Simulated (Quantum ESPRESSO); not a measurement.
**C (Diamond): band edges against volume**

How do the gap and the masses of C (Diamond) follow its volume? The cell was relaxed beforehand at this level; its volume lies 1.1 % under that of the starting entry.

Calculated with Quantum ESPRESSO 7.5; DFT PBEsol, scalar-relativistic, plane waves, GBRV ultrasoft pseudopotentials.

### Step 1. The structure

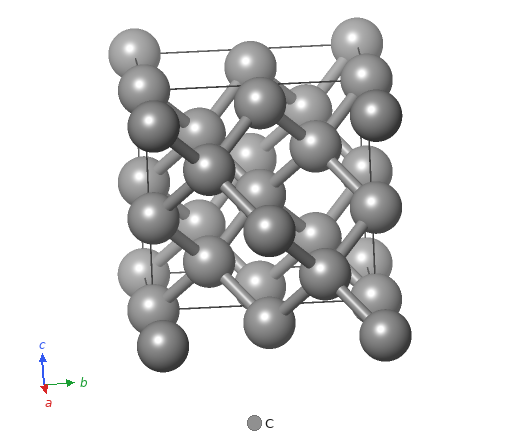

Start, viewed slightly off an axis; carbon grey. 2×1×1 cells are drawn. This picture shows the conventional cell, with its axes. Bonds to atoms that aren't drawn are left out. Some periodic images of atoms are drawn too.

### Step 2. Ground state

The ground state of the cell from which the strained cells are made.

File scf.in:

```
 &control
    calculation='scf',
    prefix='x',
    outdir='./tmp',
    pseudo_dir='./pseudo',
    tprnfor=.true.,
    tstress=.true.,
 /
 &system
    ibrav=0,
    nat=2,
    ntyp=1,
    ecutwfc=45.0,
    ecutrho=270.0,
    occupations='fixed',
    nbnd=6,
 /
 &electrons
    conv_thr=1.0d-12,
    mixing_beta=0.7,
    electron_maxstep=100,
 /
ATOMIC_SPECIES
 C      12.0110  C.upf
CELL_PARAMETERS angstrom
     0.000000000    1.777049355    1.777049355
     1.777049355    0.000000000    1.777049355
     1.777049355    1.777049355    0.000000000
ATOMIC_POSITIONS crystal
 C      0.500000000   0.500000000   0.500000000
 C      0.750000000   0.750000000   0.750000000
K_POINTS automatic
 8 8 8 0 0 0
```

Started as:

```
> OMP_NUM_THREADS=1 mpirun -n 3 pw.x -nk 3 -in scf.in > scf.out
```

Output:

```text
Program PWSCF v.7.5

     This program is part of the open-source Quantum ESPRESSO suite
     for quantum simulation of materials; please cite
         "P. Giannozzi et al., J. Phys.:Condens. Matter 21 395502 (2009);
         "P. Giannozzi et al., J. Phys.:Condens. Matter 29 465901 (2017);
         "P. Giannozzi et al., J. Chem. Phys. 152 154105 (2020);
     in publications or presentations arising from this work. More details at

     Message from routine setup:
[...]
Total force =     0.000000     Total SCF correction =     0.000000

     Computing stress (Cartesian axis) and pressure

          total   stress  (Ry/bohr**3)                   (kbar)     P=        0.31
[...]
0.00000000   0.00000208   0.00000000            0.00        0.31        0.00
   0.00000000   0.00000000   0.00000208            0.00        0.00        0.31

     Writing all to output data dir ./tmp/x.save/ :
     XML data file, charge density, pseudopotentials, collected wavefunctions

   JOB DONE.
[key lines of the parts left out:]
!    total energy              =     -22.94753184 Ry
convergence has been achieved in   8 iterations
```

Run time: 3.1 s. Hardware: 3 MPI ranks of Intel Xeon at 2.80GHz (Skylake/Cascade Lake), shared host; peak memory 0.08 GiB; 7.7 s of CPU time.

A gap read on the k-mesh alone can miss the band edges.

Numbers from this step:

```yaml
free_energy: -312.2171 eV
energy_per_atom: -156.1085 eV
volume_per_atom: 5.612 Å³
pressure: 0.031 GPa
gap_on_the_ground_state_mesh: 4.037 eV
```

At this level the gap is 4.04 eV on the k-mesh of the self-consistent run, which can miss the band edges.

### Step 3. Cell, V/V0 = 1

The unstrained member of the series.

Changes to scf.in since step 2:

```diff
@@ -14,7 +14,8 @@
     ecutrho=270.0,
-    occupations='fixed',
-    nbnd=6,
+    occupations='smearing',
+    smearing='gaussian',
+    degauss=0.001,
  /
  &electrons
-    conv_thr=1.0d-12,
+    conv_thr=1.0d-10,
     mixing_beta=0.7,
```

Output:

```text
[banner, memory and clock lines left out]
Program PWSCF v.7.5

     Message from routine setup:
     using ibrav=0 with symmetry is DISCOURAGED, use correct ibrav instead

     G-vector sticks info

     bravais-lattice index     =            0
     lattice parameter (alat)  =       4.7491  a.u.
     unit-cell volume          =      75.7400 (a.u.)^3
     number of atoms/cell      =            2
     number of atomic types    =            1
[...]
Total force =     0.000000     Total SCF correction =     0.000000

     Computing stress (Cartesian axis) and pressure

          total   stress  (Ry/bohr**3)                   (kbar)     P=        0.31
   0.00000211  -0.00000000  -0.00000000            0.31       -0.00       -0.00
  -0.00000000   0.00000211   0.00000000           -0.00        0.31        0.00
  -0.00000000   0.00000000   0.00000211           -0.00        0.00        0.31

     XML data file, charge density, pseudopotentials, collected wavefunctions
[key lines of the parts left out:]
!    total energy              =     -22.94753184 Ry
the Fermi energy is    16.0234 ev
convergence has been achieved in   6 iterations
```

The job ended after 3 s (3 MPI ranks; peak memory 0.08 GiB).

The pressure is 0.03 GPa.

The run ends at a pressure of 0.03 GPa.

### Step 4. Band edges, V/V0 = 1

The curvature is taken from levels at small steps around each extremum, in 13 directions and at two step lengths.

File bands.in:

```
 &control
  verbosity = 'high'
    calculation='bands',
    prefix='x',
    outdir='./tmp',
    pseudo_dir='./pseudo',
 /
 &system
  nbnd = 12
    ibrav=0,
    nat=2,
    ntyp=1,
    ecutwfc=45.0,
    ecutrho=270.0,
    occupations='smearing',
    smearing='gaussian',
    degauss=0.001,
 /
 &electrons
  diago_full_acc = .true.
  diago_thr_init = 1.0d-9
    conv_thr=1.0d-10,
    mixing_beta=0.7,
    electron_maxstep=100,
 /
ATOMIC_SPECIES
 C      12.0110  C.upf
CELL_PARAMETERS angstrom
     0.000000000    1.777049355    1.777049355
     1.777049355    0.000000000    1.777049355
     1.777049355    1.777049355    0.000000000
ATOMIC_POSITIONS crystal
 C      0.500000000   0.500000000   0.500000000
 C      0.750000000   0.750000000   0.750000000
K_POINTS crystal
 106
   0.000000000  0.367315794  0.367315794 1
   0.000000000  0.378628841  0.378628841 1
   0.011313048  0.367315794  0.378628841 1
   0.011313048  0.378628841  0.367315794 1
   0.007999533  0.375315327  0.383314859 1
  -0.007999533  0.375315327  0.367315794 1
   0.007999533  0.383314859  0.375315327 1
  -0.007999533  0.367315794  0.375315327 1
      [... 98 more points cut here ...]
```

Started as:

```
> OMP_NUM_THREADS=1 mpirun -n 3 pw.x -nk 3 -in bands.in > bands.out
```

Output:

```text
[banner, memory and clock lines left out]
Program PWSCF v.7.5

     Atomic positions and unit cell read from directory:
     ./tmp/x.save/

     Message from routine setup:
     using ibrav=0 with symmetry is DISCOURAGED, use correct ibrav instead

     G-vector sticks info

     bravais-lattice index     =            0
     lattice parameter (alat)  =       4.7491  a.u.
     unit-cell volume          =      75.7400 (a.u.)^3
     number of atoms/cell      =            2
     number of atomic types    =            1
     number of electrons       =         8.00
[...]
35.5877  36.9475  46.8979  47.5578

          k = 0.5195 0.0160 0.0000 (   387 PWs)   bands (ev):

    -3.2208   5.1708   7.7447   7.7548  17.5788  20.3038  28.5397  28.5610
    35.4442  36.8755  46.3835  47.7532

          k = 0.5195 0.0000 0.0160 (   387 PWs)   bands (ev):

    -3.2208   5.1708   7.7447   7.7548  17.5788  20.3038  28.5397  28.5610
    35.4442  36.8755  46.3835  47.7532

     [... levels at further points cut ...]
          k = 0.0069-0.0069-0.0069 (   387 PWs)   bands (ev):

    -8.1274  13.5025  13.5176  13.5176  19.0969  19.0969  19.1033  27.1525
    32.6321  40.0057  40.0057  40.8858

     XML data file, pseudopotentials, collected wavefunctions
```

Elapsed: 4.7 s, on 3 MPI ranks; peak memory 0.08 GiB.

Principal masses from central differences at 0.008 and 0.03 1/Å; none where several bands meet, where no mass tensor could be fitted or where the gap at the point is too small for a parabola; 0.04 and 0.08 1/Å away from Γ, extrapolated to zero step, since the plane-wave count jumps with k. Band extrema:

| band | point | k1 | k2 | k3 | valleys in the zone | degeneracy | E - E_VBM (eV) | direct gap there (eV) | m1 (m_e) | m2 (m_e) | m3 (m_e) | DOS mass of one valley (m_e) | conductivity mass (m_e) | non-parabolicity (1/eV) |
| --- | --- | --- | --- | --- | --- | --- | --- | --- | --- | --- | --- | --- | --- | --- |
| conduction | Γ-X 0.73 | 0 | 0.3673 | 0.3673 | 6 | 1 | 4.035 | 9.799 | 0.286 | 0.286 | 1.62 | 0.51 | 0.394 | - |
| valence | Γ | 0 | 0 | 0 | 1 | 3 | 0 | 5.568 | - | - | - | - | - | - |

The gap is 4.035 eV.

### Step 5. Cell, V/V0 = 0.98

The volume is imposed; shape and ions relax where symmetry leaves them free.

The cell differs from the one that the last finished run ended in (a 2.513 → 2.496 Å, b 2.513 → 2.496 Å, c 2.513 → 2.496 Å).

Changes to scf.in since step 3:

```diff
@@ -26,5 +26,5 @@
 CELL_PARAMETERS angstrom
-     0.000000000    1.777049355    1.777049355
-     1.777049355    0.000000000    1.777049355
-     1.777049355    1.777049355    0.000000000
+     0.000000000    1.765122490    1.765122490
+     1.765122490    0.000000000    1.765122490
+     1.765122490    1.765122490    0.000000000
 ATOMIC_POSITIONS crystal
```

Started as:

```
> OMP_NUM_THREADS=1 mpirun -n 3 pw.x -nk 3 -in scf.in > scf.out
```

Output:

```text
[banner, memory and clock lines left out]
Program PWSCF v.7.5

     Message from routine setup:
     using ibrav=0 with symmetry is DISCOURAGED, use correct ibrav instead

     G-vector sticks info

     bravais-lattice index     =            0
     lattice parameter (alat)  =       4.7172  a.u.
     unit-cell volume          =      74.2252 (a.u.)^3
     number of atoms/cell      =            2
     number of atomic types    =            1
[...]
Total force =     0.000000     Total SCF correction =     0.000000

     Computing stress (Cartesian axis) and pressure

          total   stress  (Ry/bohr**3)                   (kbar)     P=       94.49
   0.00064235   0.00000000   0.00000000           94.49        0.00        0.00
   0.00000000   0.00064235   0.00000000            0.00       94.49        0.00
   0.00000000   0.00000000   0.00064235            0.00        0.00       94.49

     XML data file, charge density, pseudopotentials, collected wavefunctions
[key lines of the parts left out:]
!    total energy              =     -22.94701211 Ry
the Fermi energy is    16.4840 ev
convergence has been achieved in   6 iterations
```

Run time: 2.7 s. Hardware: 3 MPI ranks; peak memory 0.16 GiB.

The pressure is 9.45 GPa.

The run ends at a pressure of 9.45 GPa.

### Step 6. Band edges, V/V0 = 0.98

File bands.in:

```
 &control
  verbosity = 'high'
    calculation='bands',
    prefix='x',
    outdir='./tmp',
    pseudo_dir='./pseudo',
 /
 &system
  nbnd = 12
    ibrav=0,
    nat=2,
    ntyp=1,
    ecutwfc=45.0,
    ecutrho=270.0,
    occupations='smearing',
    smearing='gaussian',
    degauss=0.001,
 /
 &electrons
  diago_full_acc = .true.
  diago_thr_init = 1.0d-9
    conv_thr=1.0d-10,
    mixing_beta=0.7,
    electron_maxstep=100,
 /
ATOMIC_SPECIES
 C      12.0110  C.upf
CELL_PARAMETERS angstrom
     0.000000000    1.765122490    1.765122490
     1.765122490    0.000000000    1.765122490
     1.765122490    1.765122490    0.000000000
ATOMIC_POSITIONS crystal
 C      0.500000000   0.500000000   0.500000000
 C      0.750000000   0.750000000   0.750000000
K_POINTS crystal
 106
   0.000000000  0.367938131  0.367938131 1
   0.000000000  0.379175250  0.379175250 1
   0.011237119  0.367938131  0.379175250 1
   0.011237119  0.379175250  0.367938131 1
   0.007945843  0.375883974  0.383829817 1
  -0.007945843  0.375883974  0.367938131 1
   0.007945843  0.383829817  0.375883974 1
  -0.007945843  0.367938131  0.375883974 1
      [... 98 more points cut here ...]
```

Started as:

```
> OMP_NUM_THREADS=1 mpirun -n 3 pw.x -nk 3 -in bands.in > bands.out
```

Output:

```text
[banner, memory and clock lines left out]
Program PWSCF v.7.5

     Atomic positions and unit cell read from directory:
     ./tmp/x.save/

     Message from routine setup:
     using ibrav=0 with symmetry is DISCOURAGED, use correct ibrav instead

     G-vector sticks info

     bravais-lattice index     =            0
     lattice parameter (alat)  =       4.7172  a.u.
     unit-cell volume          =      74.2252 (a.u.)^3
     number of atoms/cell      =            2
     number of atomic types    =            1
     number of electrons       =         8.00
[...]
36.3835  37.6576  47.6095  48.3089

          k = 0.5203 0.0159-0.0000 (   379 PWs)   bands (ev):

    -3.0394   5.4435   7.9958   8.0057  17.9950  20.7168  29.1852  29.2065
    36.2424  37.5822  47.0949  48.5088

          k = 0.5203-0.0000 0.0159 (   379 PWs)   bands (ev):

    -3.0394   5.4435   7.9958   8.0057  17.9950  20.7168  29.1852  29.2065
    36.2424  37.5822  47.0949  48.5088

     [... levels at further points cut ...]
          k = 0.0069-0.0069-0.0069 (   339 PWs)   bands (ev):

    -8.0321  13.8735  13.8886  13.8886  19.5234  19.5234  19.5300  27.9878
    33.2675  40.6039  40.6039  41.4888

     XML data file, pseudopotentials, collected wavefunctions
```

Run time: 4.5 s. Hardware: 3 MPI ranks; peak memory 0.16 GiB; 13 s of CPU time.

Principal masses from central differences at 0.008 and 0.03 1/Å; none where several bands meet, where no mass tensor could be fitted or where the gap at the point is too small for a parabola; 0.04 and 0.08 1/Å away from Γ, extrapolated to zero step, since the plane-wave count jumps with k. Band extrema:

| band | point | k1 | k2 | k3 | valleys in the zone | degeneracy | E - E_VBM (eV) | direct gap there (eV) | m1 (m_e) | m2 (m_e) | m3 (m_e) | DOS mass of one valley (m_e) | conductivity mass (m_e) | non-parabolicity (1/eV) |
| --- | --- | --- | --- | --- | --- | --- | --- | --- | --- | --- | --- | --- | --- | --- |
| conduction | Γ-X 0.74 | 0 | 0.3679 | 0.3679 | 6 | 1 | 4.08 | 9.964 | 0.286 | 0.286 | 1.64 | 0.511 | 0.394 | - |
| valence | Γ | 0 | 0 | 0 | 1 | 3 | 0 | 5.623 | - | - | - | - | - | - |

The gap is 4.080 eV, +45 meV against the first member of the series.

### Step 7. Cell, V/V0 = 1.02

The cell differs from the one that the last finished run ended in (a 2.496 → 2.530 Å, b 2.496 → 2.530 Å, c 2.496 → 2.530 Å).

Changes to scf.in since step 5:

```diff
@@ -26,5 +26,5 @@
 CELL_PARAMETERS angstrom
-     0.000000000    1.765122490    1.765122490
-     1.765122490    0.000000000    1.765122490
-     1.765122490    1.765122490    0.000000000
+     0.000000000    1.788818237    1.788818237
+     1.788818237    0.000000000    1.788818237
+     1.788818237    1.788818237    0.000000000
 ATOMIC_POSITIONS crystal
```

Started as:

```
> OMP_NUM_THREADS=1 mpirun -n 3 pw.x -nk 3 -in scf.in > scf.out
```

Output:

```text
[banner, memory and clock lines left out]
Program PWSCF v.7.5

     Message from routine setup:
     using ibrav=0 with symmetry is DISCOURAGED, use correct ibrav instead

     G-vector sticks info

     bravais-lattice index     =            0
     lattice parameter (alat)  =       4.7806  a.u.
     unit-cell volume          =      77.2548 (a.u.)^3
     number of atoms/cell      =            2
     number of atomic types    =            1
[...]
Total force =     0.000000     Total SCF correction =     0.000000

     Computing stress (Cartesian axis) and pressure

          total   stress  (Ry/bohr**3)                   (kbar)     P=      -85.56
  -0.00058162   0.00000000   0.00000000          -85.56        0.00        0.00
   0.00000000  -0.00058162   0.00000000            0.00      -85.56        0.00
   0.00000000   0.00000000  -0.00058162            0.00        0.00      -85.56

     XML data file, charge density, pseudopotentials, collected wavefunctions
[key lines of the parts left out:]
!    total energy              =     -22.94711908 Ry
the Fermi energy is    15.5788 ev
convergence has been achieved in   7 iterations
```

Wall time 2.8 s (3 MPI ranks); peak memory 0.16 GiB; 7.4 s of CPU time.

The pressure is -8.56 GPa.

The run ends at a pressure of -8.56 GPa.

### Step 8. Band edges, V/V0 = 1.02

File bands.in:

```
 &control
  verbosity = 'high'
    calculation='bands',
    prefix='x',
    outdir='./tmp',
    pseudo_dir='./pseudo',
 /
 &system
  nbnd = 12
    ibrav=0,
    nat=2,
    ntyp=1,
    ecutwfc=45.0,
    ecutrho=270.0,
    occupations='smearing',
    smearing='gaussian',
    degauss=0.001,
 /
 &electrons
  diago_full_acc = .true.
  diago_thr_init = 1.0d-9
    conv_thr=1.0d-10,
    mixing_beta=0.7,
    electron_maxstep=100,
 /
ATOMIC_SPECIES
 C      12.0110  C.upf
CELL_PARAMETERS angstrom
     0.000000000    1.788818237    1.788818237
     1.788818237    0.000000000    1.788818237
     1.788818237    1.788818237    0.000000000
ATOMIC_POSITIONS crystal
 C      0.500000000   0.500000000   0.500000000
 C      0.750000000   0.750000000   0.750000000
K_POINTS crystal
 106
   0.000000000  0.366517971  0.366517971 1
   0.000000000  0.377905941  0.377905941 1
   0.011387971  0.366517971  0.377905941 1
   0.011387971  0.377905941  0.366517971 1
   0.008052511  0.374570482  0.382622993 1
  -0.008052511  0.374570482  0.366517971 1
   0.008052511  0.382622993  0.374570482 1
  -0.008052511  0.366517971  0.374570482 1
      [... 98 more points cut here ...]
```

Started as:

```
> OMP_NUM_THREADS=1 mpirun -n 3 pw.x -nk 3 -in bands.in > bands.out
```

Output:

```text
[banner, memory and clock lines left out]
Program PWSCF v.7.5

     Atomic positions and unit cell read from directory:
     ./tmp/x.save/

     Message from routine setup:
     using ibrav=0 with symmetry is DISCOURAGED, use correct ibrav instead

     G-vector sticks info

     bravais-lattice index     =            0
     lattice parameter (alat)  =       4.7806  a.u.
     unit-cell volume          =      77.2548 (a.u.)^3
     number of atoms/cell      =            2
     number of atomic types    =            1
     number of electrons       =         8.00
[...]
34.8206  36.2620  46.2039  46.8355

          k = 0.5183 0.0161 0.0000 (   391 PWs)   bands (ev):

    -3.4005   4.9133   7.5041   7.5144  17.1770  19.9070  27.9119  27.9332
    34.6751  36.1930  45.6905  47.0262

          k = 0.5183 0.0000 0.0161 (   391 PWs)   bands (ev):

    -3.4005   4.9133   7.5041   7.5144  17.1770  19.9070  27.9119  27.9332
    34.6751  36.1930  45.6905  47.0262

     [... levels at further points cut ...]
          k = 0.0070-0.0070-0.0070 (   405 PWs)   bands (ev):

    -8.2188  13.1449  13.1596  13.1596  18.6855  18.6855  18.6917  26.3452
    32.0195  39.4279  39.4279  40.3031

     XML data file, pseudopotentials, collected wavefunctions
```

Run time: 4.5 s. Hardware: 3 MPI ranks; peak memory 0.16 GiB.

Principal masses from central differences at 0.008 and 0.03 1/Å; none where several bands meet, where no mass tensor could be fitted or where the gap at the point is too small for a parabola; 0.04 and 0.08 1/Å away from Γ, extrapolated to zero step, since the plane-wave count jumps with k. Band extrema:

| band | point | k1 | k2 | k3 | valleys in the zone | degeneracy | E - E_VBM (eV) | direct gap there (eV) | m1 (m_e) | m2 (m_e) | m3 (m_e) | DOS mass of one valley (m_e) | conductivity mass (m_e) | non-parabolicity (1/eV) |
| --- | --- | --- | --- | --- | --- | --- | --- | --- | --- | --- | --- | --- | --- | --- |
| conduction | Γ-X 0.73 | 0 | 0.3665 | 0.3665 | 6 | 1 | 3.991 | 9.638 | 0.286 | 0.286 | 1.62 | 0.51 | 0.395 | - |
| valence | Γ | 0 | 0 | 0 | 1 | 3 | 0 | 5.514 | - | - | - | - | - | - |

The gap is 3.991 eV, -44 meV against the first member of the series.

### Step 9. Cell, V/V0 = 0.96

The cell differs from the one that the last finished run ended in (a 2.530 → 2.479 Å, b 2.530 → 2.479 Å, c 2.530 → 2.479 Å).

Changes to scf.in since step 7:

```diff
@@ -26,5 +26,5 @@
 CELL_PARAMETERS angstrom
-     0.000000000    1.788818237    1.788818237
-     1.788818237    0.000000000    1.788818237
-     1.788818237    1.788818237    0.000000000
+     0.000000000    1.753032230    1.753032230
+     1.753032230    0.000000000    1.753032230
+     1.753032230    1.753032230    0.000000000
 ATOMIC_POSITIONS crystal
```

Started as:

```
> OMP_NUM_THREADS=1 mpirun -n 3 pw.x -nk 3 -in scf.in > scf.out
```

Output:

```text
[banner, memory and clock lines left out]
Program PWSCF v.7.5

     Message from routine setup:
     using ibrav=0 with symmetry is DISCOURAGED, use correct ibrav instead

     G-vector sticks info

     bravais-lattice index     =            0
     lattice parameter (alat)  =       4.6849  a.u.
     unit-cell volume          =      72.7104 (a.u.)^3
     number of atoms/cell      =            2
     number of atomic types    =            1
[...]
Total force =     0.000000     Total SCF correction =     0.000000

     Computing stress (Cartesian axis) and pressure

          total   stress  (Ry/bohr**3)                   (kbar)     P=      197.80
   0.00134465  -0.00000000  -0.00000000          197.80       -0.00       -0.00
  -0.00000000   0.00134465   0.00000000           -0.00      197.80        0.00
  -0.00000000   0.00000000   0.00134465           -0.00        0.00      197.80

     XML data file, charge density, pseudopotentials, collected wavefunctions
[key lines of the parts left out:]
!    total energy              =     -22.94547115 Ry
the Fermi energy is    16.9616 ev
convergence has been achieved in   7 iterations
```

Run time: 2.7 s. Hardware: 3 MPI ranks; peak memory 0.16 GiB; 7.2 s of CPU time.

The pressure is 19.78 GPa.

The run ends at a pressure of 19.78 GPa.

(Part 1 of 3 ends here.)

[Launcher and loader lines and one remark on files are left out of these logs.]

[Logs are printed without paths, hosts, clocks, repeated set-up lines and the standing remarks that a program may print on its own settings, such as how far it seeks lower states.]

[Hosts, paths, dates, database ids (printed as entryN), source tags and the programs' standing remarks are cut or masked in the printed files.]
